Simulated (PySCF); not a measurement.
**Run report: C$_{3}$H$_{4}$O, excited-state calculation**

C$_{3}$H$_{4}$O, SMILES OC1C=C1, computed with TDA (M11)/jun-cc-pV(D+d)Z, RKS (PySCF 2.14.0).

The geometry was optimised with PW91/6-31G.

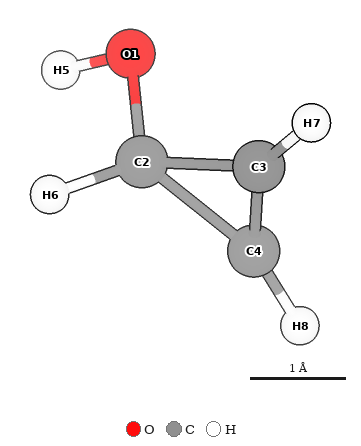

The input geometry (ball-and-stick view, seen at a tilt; atoms are numbered from 1 in the order of the input). Bond lengths as drawn: C–C 1.32 to 1.51 Å, C–H 1.08 to 1.10 Å, C–O 1.45 Å and H–O 0.99 Å.

Summary:

| quantity | value |
| --- | --- |
| outcome | converged |
| total energy | −191.761689 hartree |
| basis functions | 92 |
| HOMO | −9.98 eV |
| LUMO | 0.32 eV |
| dipole moment | 1.79 D |
| lowest excitation | 5.71 eV |
| hardware | 1 thread of Intel Xeon @ 2.50GHz (Skylake/Cascade Lake), 189 GiB of memory available, shared host |
| wall time | 7.7 min |
| peak memory | 0.7 GiB |

Input (input.py):
```python
# OC1C=C1
from pyscf import gto, dft, tdscf

mol = gto.M(
    atom='''
O     -0.575887     0.924250    -1.126972
C     -0.049794     0.448191     0.138103
C      1.062209    -0.546397     0.060126
C     -0.102049    -1.027610     0.464540
H     -1.418725     1.411055    -0.958317
H     -0.081833     1.213045     0.925593
H      2.092671    -0.718752    -0.223981
H     -0.702727    -1.884076     0.744605
''',
    basis='jun-cc-pv(d+d)z',
    verbose=4,
    spin=0,
    max_memory=1860,
)

mf = dft.RKS(mol)
mf.xc = 'hyb_mgga_x_m11,mgga_c_m11'
mf.kernel()

e_tot = mf.e_tot
print(f'total energy: {e_tot:.8f} hartree')

td = tdscf.TDA(mf)
td.nstates = 8
td.kernel()
td.analyze()
roots = td.e * 27.211386
osc = td.oscillator_strength()
print('state   eV      nm      f')
for i, (w, f) in enumerate(zip(roots, osc), 1):
    print('%3d %9.4f %8.1f %9.5f' % (i, w, 1239.842 / w, f))
```

Command:
```bash
OMP_NUM_THREADS=1 python input.py
```

Log:
```
PySCF version 2.14.0

[INPUT] num. atoms = 8
[INPUT] num. electrons = 30
[INPUT] charge = 0
[INPUT] spin (= nelec alpha-beta = 2S) = 0
[INPUT] symmetry False subgroup None
[INPUT] Mole.unit = angstrom
[INPUT] Symbol           X                Y                Z      unit          X                Y                Z       unit  Magmom
[INPUT]  1 O     -0.575887000000   0.924250000000  -1.126972000000 AA   -1.088268708697   1.746579370629  -2.129668430053 Bohr   0.0
[INPUT]  2 C     -0.049794000000   0.448191000000   0.138103000000 AA   -0.094097022647   0.846958241495   0.260976846981 Bohr   0.0
[INPUT]  3 C      1.062209000000  -0.546397000000   0.060126000000 AA    2.007284097048  -1.032540685284   0.113621672966 Bohr   0.0
[INPUT]  4 C     -0.102049000000  -1.027610000000   0.464540000000 AA   -0.192844661286  -1.941901462864   0.877853373905 Bohr   0.0
[INPUT]  5 H     -1.418725000000   1.411055000000  -0.958317000000 AA   -2.681001696074   2.666507496698  -1.810956670515 Bohr   0.0
[INPUT]  6 H     -0.081833000000   1.213045000000   0.925593000000 AA   -0.154641957952   2.292322826773   1.749117272815 Bohr   0.0
[INPUT]  7 H      2.092671000000  -0.718752000000  -0.223981000000 AA    3.954575058820  -1.358244431483  -0.423262747106 Bohr   0.0
[INPUT]  8 H     -0.702727000000  -1.884076000000   0.744605000000 AA   -1.327961570337  -3.560387637866   1.407099520982 Bohr   0.0

nuclear repulsion = 107.54916238126
number of shells = 28
number of NR pGTOs = 148
number of NR cGTOs = 92
basis = jun-cc-pv(d+d)z
ecp = {}

******** <class 'pyscf.dft.rks.RKS'> ********
method = RKS
initial guess = minao
damping factor = 0
level_shift factor = 0
DIIS = <class 'pyscf.scf.diis.CDIIS'>
diis_start_cycle = 1
diis_space = 8
diis_damp = 0
SCF conv_tol = 1e-09
SCF conv_tol_grad = None
SCF max_cycles = 50
direct_scf = True
direct_scf_tol = 1e-13
XC library pyscf.dft.libxc version 7.0.0
    S. Lehtola, C. Steigemann, M. J.T. Oliveira, and M. A.L. Marques.,  SoftwareX 7, 1–5 (2018)
XC functionals = hyb_mgga_x_m11,mgga_c_m11
    R. Peverati and D. G. Truhlar.,  J. Phys. Chem. Lett. 2, 2810 (2011)
    R. Peverati and D. G. Truhlar.,  J. Phys. Chem. Lett. 2, 2810 (2011)
radial grids:
    Treutler-Ahlrichs [JCP 102, 346 (1995); DOI:10.1063/1.469408] (M4) radial grids

becke partition: Becke, JCP 88, 2547 (1988); DOI:10.1063/1.454033
pruning grids: <function nwchem_prune>
grids dens level: 3
symmetrized grids: False
atomic radii adjust function: <function treutler_atomic_radii_adjust>
small_rho_cutoff = 0
Set gradient conv threshold to 3.16228e-05
Initial guess from minao.
tot grids = 95672
init E= -192.431637212764
  HOMO = -0.291996456291913  LUMO = -0.0229145128635011  gap/eV = 7.32209
cycle= 1 E= -191.691339733027  delta_E= 0.74  |g|= 0.569  |ddm|=  2.7
  HOMO = -0.282467212104202  LUMO = 0.00866614867203186  gap/eV = 7.92214
cycle= 2 E= -191.69205636409  delta_E= -0.000717  |g|= 0.629  |ddm|= 1.24
  HOMO = -0.370012650631338  LUMO = 0.0121893368948993  gap/eV = 10.40025
cycle= 3 E= -191.761101581033  delta_E= -0.069  |g|= 0.0446  |ddm|= 0.606
  HOMO = -0.365604035018884  LUMO = 0.0123437629541674  gap/eV = 10.28448
cycle= 4 E= -191.761610468902  delta_E= -0.000509  |g|= 0.0153  |ddm|= 0.0769
  HOMO = -0.366764715927177  LUMO = 0.011875906378259  gap/eV = 10.30334
cycle= 5 E= -191.761675224854  delta_E= -6.48e-05  |g|= 0.00675  |ddm|= 0.0295
  HOMO = -0.366529344457784  LUMO = 0.0117597092484703  gap/eV = 10.29377
cycle= 6 E= -191.761687870816  delta_E= -1.26e-05  |g|= 0.00132  |ddm|= 0.00982
  HOMO = -0.366597177129794  LUMO = 0.0117688740022284  gap/eV = 10.29586
cycle= 7 E= -191.761688506633  delta_E= -6.36e-07  |g|= 0.000735  |ddm|= 0.00386
  HOMO = -0.366636571225409  LUMO = 0.0117527549201122  gap/eV = 10.29650
cycle= 8 E= -191.761688674342  delta_E= -1.68e-07  |g|= 0.000136  |ddm|= 0.00152
  HOMO = -0.366619703231289  LUMO = 0.011751248697081  gap/eV = 10.29600
cycle= 9 E= -191.761688683013  delta_E= -8.67e-09  |g|= 4.52e-05  |ddm|= 0.000513
  HOMO = -0.366630553821607  LUMO = 0.0117505502849413  gap/eV = 10.29627
cycle= 10 E= -191.76168868379  delta_E= -7.77e-10  |g|= 8.69e-06  |ddm|= 0.000137
  HOMO = -0.366628074528893  LUMO = 0.0117505948777215  gap/eV = 10.29621
```

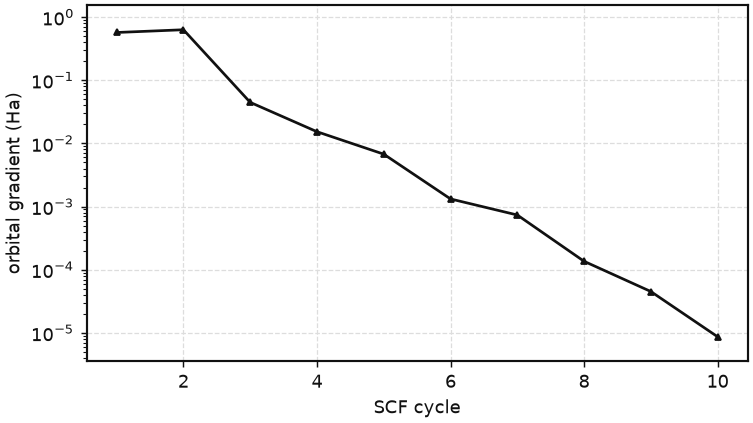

Convergence of the self-consistent field: orbital gradient against the SCF cycle. The residual falls almost steadily, with no more than small rises.

```
Extra cycle  E= -191.76168868384  delta_E= -4.98e-11  |g|= 4.91e-06  |ddm|= 2.93e-05
converged SCF energy = -191.76168868384
total energy: -191.76168868 hartree

******** <class 'pyscf.tdscf.rks.TDA'> for <class 'pyscf.dft.rks.RKS'> ********
nstates = 8 singlet
deg_eia_thresh = 1.000e-03
wfnsym = None
conv_tol = 1e-05
eigh lindep = 1e-12
eigh level_shift = 0
eigh max_cycle = 100

Excitation energies (eV)
[5.707599   6.17358485 6.76390688 6.93446789 6.98591042 7.06246113
 7.10294773 7.21234951]

** Singlet excitation energies and oscillator strengths **
      15 -> 16       -0.16178
      15 -> 19        0.54099
      15 -> 20       -0.22229
      15 -> 26       -0.30121
      15 -> 16        0.57970
      15 -> 18        0.23866
      15 -> 19        0.16364
      15 -> 20        0.13795
      12 -> 19       -0.18094
      12 -> 26        0.12696
      13 -> 19        0.24246
      13 -> 20       -0.10898
      13 -> 26       -0.16450
      14 -> 16       -0.27876
      14 -> 19        0.41075
      14 -> 20       -0.16423
      14 -> 26       -0.14764
      15 -> 16       -0.18817
      15 -> 17       -0.44517
      15 -> 18        0.43940
      15 -> 19       -0.12654
      15 -> 22       -0.14095
      14 -> 16       -0.39847
      14 -> 17       -0.40368
      14 -> 18       -0.31718
      14 -> 19       -0.11082
      15 -> 17        0.13354
      13 -> 19        0.12637
      14 -> 16        0.46102
      14 -> 17       -0.37834
      14 -> 18       -0.19214
      14 -> 19        0.10881
      15 -> 17        0.12100
      15 -> 18        0.10595
      14 -> 17        0.19555
      15 -> 17        0.44126
      15 -> 18        0.41718
      15 -> 20       -0.20117
      14 -> 18       -0.25014
      15 -> 16        0.23380
      15 -> 17       -0.15516
      15 -> 18       -0.16484
      15 -> 19       -0.16003
      15 -> 20       -0.49874
      15 -> 22        0.10137

** Transition electric dipole moments (AU) **
state          X           Y           Z        Dip. S.      Osc.
  1        -0.0339      0.0204     -0.0987      0.0113      0.0016
  2         0.0175      0.1128     -0.0005      0.0130      0.0020
  3         0.3643      0.2201     -0.1534      0.2047      0.0339
  4        -0.0006     -0.2421     -0.0779      0.0647      0.0110
  5        -0.1934      0.1881     -0.2097      0.1167      0.0200
  6         0.1786     -0.2269     -0.1733      0.1134      0.0196
  7         0.0939      0.1311     -0.0716      0.0311      0.0054
  8        -0.3036     -0.0665     -0.0143      0.0968      0.0171

** Transition velocity dipole moments (imaginary part, AU) **
state          X           Y           Z        Dip. S.      Osc.
  1         0.0049      0.0016      0.0224      0.0005      0.0017
  2         0.0082      0.0295      0.0099      0.0010      0.0030
  3        -0.0199      0.0054     -0.0050      0.0004      0.0012
  4         0.0083     -0.0514     -0.0253      0.0034      0.0088
  5        -0.0273      0.0452     -0.0569      0.0060      0.0157
  6         0.0199     -0.0585     -0.0514      0.0065      0.0166
  7         0.0092      0.0179     -0.0041      0.0004      0.0011
  8        -0.0896     -0.0294      0.0031      0.0089      0.0224

** Transition magnetic dipole moments (imaginary part, AU) **
state          X           Y           Z
  1         0.6880      0.4895     -0.3368
  2        -0.0828      0.3468      0.2057
  3        -0.6107      0.6599     -0.4211
  4        -0.1407     -0.0970     -0.0590
  5         0.0953     -0.1489      0.0639
  6        -0.2767      0.1215      0.1080
  7         0.0799      0.1255      0.0426
  8         0.1670     -0.1552     -0.3732
state   eV      nm      f
  1    5.7076    217.2   0.00158
  2    6.1736    200.8   0.00197
  3    6.7639    183.3   0.03392
  4    6.9345    178.8   0.01099
  5    6.9859    177.5   0.01998
  6    7.0625    175.6   0.01962
  7    7.1029    174.6   0.00542
  8    7.2123    171.9   0.01711
```

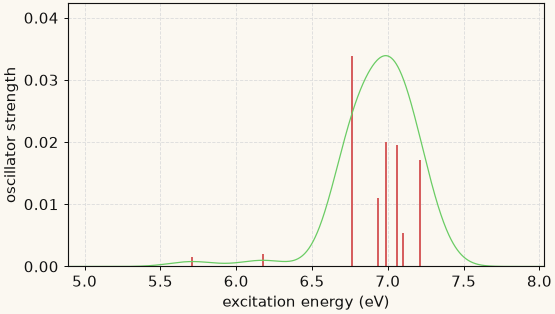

Computed excitations as sticks (degenerate states added up, dark ones marked on the axis), with a Gaussian envelope of 0.35 eV full width at half maximum, scaled to the tallest. Of the 8 states the lowest lies at 5.71 eV (f = 0.002); the strongest line is at 6.76 eV, or 183 nm (f = 0.034).

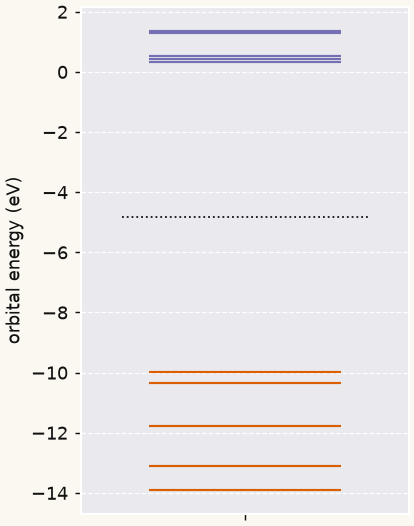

Orbital energies near the frontier; the dotted line parts filled from empty levels, and levels within 0.02 eV of each other stand side by side. Highest filled −9.98 eV, lowest empty 0.32 eV, 10.30 eV apart.
